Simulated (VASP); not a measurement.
# The band structure of InSe, by element

InSe in the hexagonal space group P6̄m2, a = 4.022 Å and c = 18.981 Å. Calculated in VASP with the TB-mBJ functional (7 × 7 × 2 k-points). The size of the dots shows how much of each state lies on each element, as shares of the weight projected on atoms.

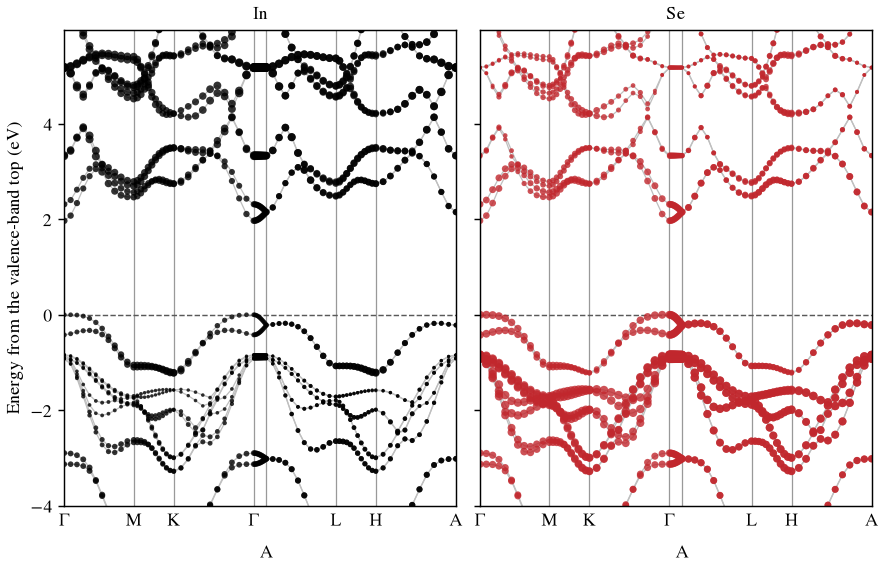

At the valence-band top, at Γ, 74 % of the weight lies on Se and 26 % on In. At the conduction-band bottom, at Γ, 51 % of the weight lies on Se and 49 % on In. Both band edges lie at Γ on this path. The smallest gap on the path, 1.97 eV, is a vertical one to within 0.01 eV. The run leaves out spin–orbit coupling, which for In splits and shifts bands noticeably.

Measured cost: 5.5 min on 4 MPI ranks of Intel Xeon 6975P-C (Granite Rapids), shared host (VASP, SCF and bands, TB-mBJ, InSe, 8 atoms, k-mesh 7×7×2, cutoff 400 eV).
